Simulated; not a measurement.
# C_F in MgF₂: formation energy and charge states

C on an F site (C_F) in MgF₂ (P4₂/mnm), in a supercell of 72 atoms. The energies are PBEsol results of an electronic-structure code. Formation energies are given with chemical potentials of the pure elements. For F that is the F-rich limit. Other conditions shift all charge states alike, by an amount that depends on the compounds of C too. Each straight piece belongs to one charge state, whose charge is the slope; dots mark the transition levels.

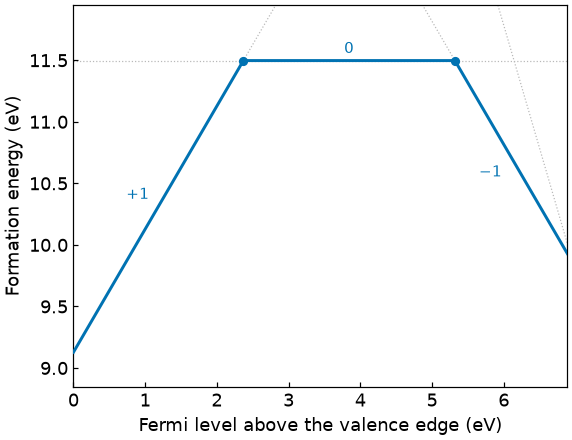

## Exercises

1. Which charge state is the lowest with the Fermi level 2.8 eV above the valence edge, and what does the defect cost there?
2. Where is the level ε(0/−1)?
3. Does it act as a donor or an acceptor when the Fermi level is in the middle of the gap?

## Answers

1. 0, at 11.50 eV.
2. 5.32 eV above the valence edge, which is 1.57 eV below the conduction edge.
3. Neither: it is neutral there.

Charge states from +1 to −2 were run. The corrections for finite cell size reach 1.28 eV. PBEsol gives a gap of 6.89 eV, probably less than the measured one, and it can misplace deep levels by an eV or more. The chemical potential of C is that of the pure element; where a compound with the host's elements holds it more firmly, the true limit is lower, which raises all these energies alike and leaves the levels alone.

Values given without a source come from calculations.

Wall times in the study that this comes from, which may hold more runs than are used here, all on 8 threads of Intel Xeon 6975P-C (Granite Rapids), shared host:

| run | level | formula | atoms | charge | k-mesh | cutoff | runs | wall time |
| --- | --- | --- | --- | --- | --- | --- | --- | --- |
| relaxation of atoms | PBEsol, spin-polarised | Mg24CF47 | 72 | -2 to +1 | 1×1×1 | 420 eV | 5 | 40 s to 2.7 min each |
| relaxation of atoms | PBEsol | Mg24CF47 | 72 | -1 to +1 | 1×1×1 | 420 eV | 2 | 25 s to 2 min each |
| relaxation of atoms | PBEsol | MgF2 | 18 | 0 | 2×2×1 | 420 eV | 1 | 1.1 s |
| SCF and bands | PBEsol | MgF2 | 6 | 0 | 6×6×9 | 420 eV | 2 | 1.4 to 1.5 s each |
| SCF and fields at the nuclei, from a saved state | PBEsol, spin-polarised | Mg24CF47 | 72 | -2 to +1 | 2×2×2 | 420 eV | 5 | 44 to 67 s each |
| SCF, from a saved state | PBEsol, spin-polarised | Mg24CF47 | 72 | 0 | 2×2×2 | 420 eV | 5 | 57 s to 2.6 min each |
| SCF, from a saved state | PBEsol | Mg24CF47 | 72 | -1 to +1 | 2×2×2 | 420 eV | 2 | 20 to 25 s each |
| SCF | PBEsol | MgF2 | 18 | 0 | 4×4×2 | 420 eV | 1 | 0.75 s |
| place-levels (post-processing) | PBEsol | Mg24CF47 | 72 | 0 | – | – | 1 | 0.6 s |

Each time is that of one step. Some steps read the files of earlier runs, which need not all be listed here.
